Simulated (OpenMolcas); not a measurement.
Run report: Cl⁵⁺, multiconfigurational calculation

System: Cl⁵⁺.
Method: state-averaged SS-RASPT2, IPEA shift 0.75, real shift 0.4 hartree, closed shells 2s 2p correlated, active space 2 electrons in the shells 3s 3p 3d; RAS3 3d with at most 2 electrons, basis ANO-RCC-VQZP, DKH2 scalar Hamiltonian, spin-orbit coupling by RASSI with atomic mean-field integrals (OpenMolcas).

### Summary

- outcome: converged
- lowest level: 3s² ¹S₀
- first excited level: 3s 3p ³P°₀, 97,748 cm⁻¹
- energy of the lowest spin-free term: −453.92316 hartree
- energy of the lowest spin-orbit level: −453.92316 hartree
- CASPT2 correlation energy: −0.0468 hartree
- largest spread among components of a term: 0.1 cm⁻¹
- lowest reference weight: 0.997
- hardware: 1 thread of Intel Xeon (Granite Rapids), 64 GiB of memory available, shared host
- wall time: 2.5 s

### Notes

The run is of multi-state type; this report uses its single-state energies. To bear in mind: extra active shells serve correlation only, their own levels not computed; only configurations of the active space are included.

### The input
```
&GATEWAY
Coord
1

Cl 0.0 0.0 0.0
Basis=ANO-RCC-VQZP
Group=XYZ
NoMove
AngMom=0.0 0.0 0.0
AMFI
&SEWARD
&RASSCF
FileOrb=start.orb
Symmetry=1
Spin=3
nActEl=2 0 0
Inactive=2 3
Ras2=1 3
CIRoot=3 3 1
SDav=3
CIMx=300
Iter=120 100
PrWF=0.3
OrbListing=Nothing
MaxOrb=0
Atom
>>> COPY $Project.JobIph JOBPRE
&RASSCF
FileOrb=start.orb
Symmetry=1
Spin=1
nActEl=2 0 2
Inactive=2 3
Ras2=1 3
Ras3=5 0
CIRoot=1 1 1
SDav=27
CIMx=300
Iter=120 100
PrWF=0.3
OrbListing=Nothing
MaxOrb=0
Thrs=2.0e-7 1.0e-1 5.0e-4
Atom
>>> COPY $Project.JobIph JOB001
&RASSCF
FileOrb=start.orb
Symmetry=2
Spin=1
nActEl=2 0 2
Inactive=2 3
Ras2=1 3
Ras3=5 0
CIRoot=3 3 1
SDav=18
CIMx=300
Iter=120 100
PrWF=0.3
OrbListing=Nothing
MaxOrb=0
Thrs=2.0e-7 1.0e-1 5.0e-4
Atom
>>> COPY $Project.JobIph JOB002
&RASSCF
FileOrb=start.orb
Symmetry=2
Spin=3
nActEl=2 0 2
Inactive=2 3
Ras2=1 3
Ras3=5 0
CIRoot=15 15 1
SDav=18
CIMx=300
Iter=120 100
PrWF=0.3
OrbListing=Nothing
MaxOrb=0
Thrs=2.0e-7 1.0e-1 5.0e-4
Atom
CIOnly
>>> COPY $Project.JobIph JOB003
&RASSI
NrOfJobIphs=3 1 3 3
1
1 2 3
1 2 3
IphNames
JOB001
JOB002
JOB003
EJob
SpinOrbit
DIPRint=1.0
SOCoupling=1000.0
Subsets=2
MEES
Property=10
'ANGMOM' 1 'ANGMOM' 2 'ANGMOM' 3 'MLTPL  1' 1 'MLTPL  1' 2 'MLTPL  1' 3
'AMFI' 1 'AMFI' 2 'AMFI' 3 'MLTPL  2' 6
SOProperty=3
'ANGMOM' 1 'ANGMOM' 2 'ANGMOM' 3
>>> COPY JOB001 $Project.JobIph
&CASPT2
Multistate=1 1
Frozen=1 0
IPEA=0.75
Shift=0.4
MaxIter=60
WThr=0.0 0.3 0.05
PrWF=0.5
NoMix
>>> COPY JOB002 $Project.JobIph
&CASPT2
Multistate=3 1 2 3
Frozen=1 0
IPEA=0.75
Shift=0.4
MaxIter=60
WThr=0.0 0.3 0.05
PrWF=0.5
NoMix
>>> COPY JOB003 $Project.JobIph
&CASPT2
Multistate=3 1 2 3
Frozen=1 0
IPEA=0.75
Shift=0.4
MaxIter=60
WThr=0.0 0.3 0.05
PrWF=0.5
NoMix
```

The file start.orb holds starting orbitals from an earlier step. A driver script formed the levels outside the program, from RASSI's spin-orbit matrix and the CASPT2 energies (for multi-state variants, the effective Hamiltonian), averaged over the components of each term or state. The log and the time are those of the CASPT2 step.

Run as:
```bash
OMP_NUM_THREADS=1 MOLCAS_MEM=2252 MOLCAS_PROJECT=a pymolcas a.inp > a.log  # once for each step of the input, in one work folder
```

### Log (extracts)
```
--- CASPT2 ---
Orbital specifications:
      -----------------------

      Symmetry species                           1   2
                                                ag  au
      Frozen orbitals                            1   0
      Inactive orbitals                          1   3
      Active orbitals                            6   3
      Secondary orbitals                        22  23
      Deleted orbitals                           0   0
      Number of basis functions                 30  29
Type of calculation                        SS-CASPT2
      Fock operator                              state-specific
      IPEA shift                                 0.75
      Real shift                                 0.40
      Imaginary shift                            0.00
      The input orbitals will be transformed to quasi-canonical
Reference energy:        -453.8763139620
      E2 (Non-variational):      -0.0458972834
      Shift correction:          -0.0009439590
      E2 (Variational):          -0.0468412424
      Total energy:            -453.9231552044
      Residual norm:              0.0000002839
      Reference weight:           0.99765
      Contributions to the CASPT2 correlation energy
      Active & Virtual Only:         -0.0013377869
      One Inactive Excited:          -0.0100441878
      Two Inactive Excited:          -0.0345153087
::    CASPT2 Root  1     Total energy:   -453.92315520
--- CASPT2 ---
Orbital specifications:
      -----------------------

      Symmetry species                           1   2
                                                ag  au
      Frozen orbitals                            1   0
      Inactive orbitals                          1   3
      Active orbitals                            6   3
      Secondary orbitals                        22  23
      Deleted orbitals                           0   0
      Number of basis functions                 30  29
Type of calculation                        MS-CASPT2
      Fock operator                              state-specific
      IPEA shift                                 0.75
      Real shift                                 0.40
      Imaginary shift                            0.00
      The input orbitals will be transformed to quasi-canonical
Reference energy:        -453.1828091387
      E2 (Non-variational):      -0.0522885126
      Shift correction:          -0.0014036250
      E2 (Variational):          -0.0536921376
      Total energy:            -453.2365012763
      Residual norm:              0.0000000548
      Reference weight:           0.99650
      Contributions to the CASPT2 correlation energy
      Active & Virtual Only:         -0.0064720098
      One Inactive Excited:          -0.0119355609
      Two Inactive Excited:          -0.0338809419
Reference energy:        -453.1828091387
      E2 (Non-variational):      -0.0522885104
      Shift correction:          -0.0014036255
      E2 (Variational):          -0.0536921359
      Total energy:            -453.2365012746
      Residual norm:              0.0000000548
      Reference weight:           0.99650
      Contributions to the CASPT2 correlation energy
      Active & Virtual Only:         -0.0064720143
      One Inactive Excited:          -0.0119355542
      Two Inactive Excited:          -0.0338809419
::    CASPT2 Root  1     Total energy:   -453.23650128
::    CASPT2 Root  2     Total energy:   -453.23650127
::    CASPT2 Root  3     Total energy:   -453.23650127
::    MS-CASPT2 Root  1     Total energy:   -453.23650128
::    MS-CASPT2 Root  2     Total energy:   -453.23650127
::    MS-CASPT2 Root  3     Total energy:   -453.23650127
--- CASPT2 ---
Orbital specifications:
      -----------------------

      Symmetry species                           1   2
                                                ag  au
      Frozen orbitals                            1   0
      Inactive orbitals                          1   3
      Active orbitals                            6   3
      Secondary orbitals                        22  23
      Deleted orbitals                           0   0
      Number of basis functions                 30  29
Type of calculation                        MS-CASPT2
      Fock operator                              state-specific
      IPEA shift                                 0.75
      Real shift                                 0.40
      Imaginary shift                            0.00
      The input orbitals will be transformed to quasi-canonical
Reference energy:        -453.4272693177
      E2 (Non-variational):      -0.0449184425
      Shift correction:          -0.0011346223
      E2 (Variational):          -0.0460530648
      Total energy:            -453.4733223825
      Residual norm:              0.0000006337
      Reference weight:           0.99717
      Contributions to the CASPT2 correlation energy
      Active & Virtual Only:         -0.0023457394
      One Inactive Excited:          -0.0089907027
      Two Inactive Excited:          -0.0335820005
Reference energy:        -453.4272693177
      E2 (Non-variational):      -0.0449186538
      Shift correction:          -0.0011346371
      E2 (Variational):          -0.0460532909
      Total energy:            -453.4733226086
      Residual norm:              0.0000006336
      Reference weight:           0.99717
      Contributions to the CASPT2 correlation energy
      Active & Virtual Only:         -0.0023457428
      One Inactive Excited:          -0.0089909104
      Two Inactive Excited:          -0.0335820006
::    CASPT2 Root  1     Total energy:   -453.47332238
::    CASPT2 Root  2     Total energy:   -453.47332261
::    CASPT2 Root  3     Total energy:   -453.47332281
::    MS-CASPT2 Root  1     Total energy:   -453.47332281
::    MS-CASPT2 Root  2     Total energy:   -453.47332261
::    MS-CASPT2 Root  3     Total energy:   -453.47332238
```

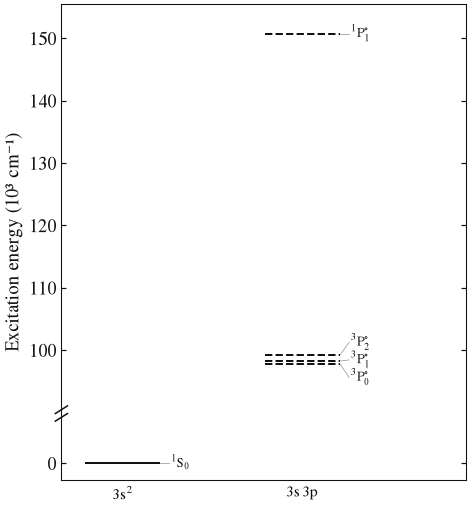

Level diagram of Cl⁵⁺ (chlorine, Z = 17). The lowest level is 3s² ¹S₀. The first excited level, 3s 3p ³P°₀, lies at 97,700 cm⁻¹. It is also the lowest level of opposite parity. The leading LS term holds 100 % of a level on average.

```
Configuration  Level  E (cm⁻¹)  Landé g
          3s²    ¹S₀         0        –
        3s 3p   ³P°₀    97,750        –
        3s 3p   ³P°₁    98,230    1.501
        3s 3p   ³P°₂    99,220    1.501
        3s 3p   ¹P°₁   150,700    1.000
```
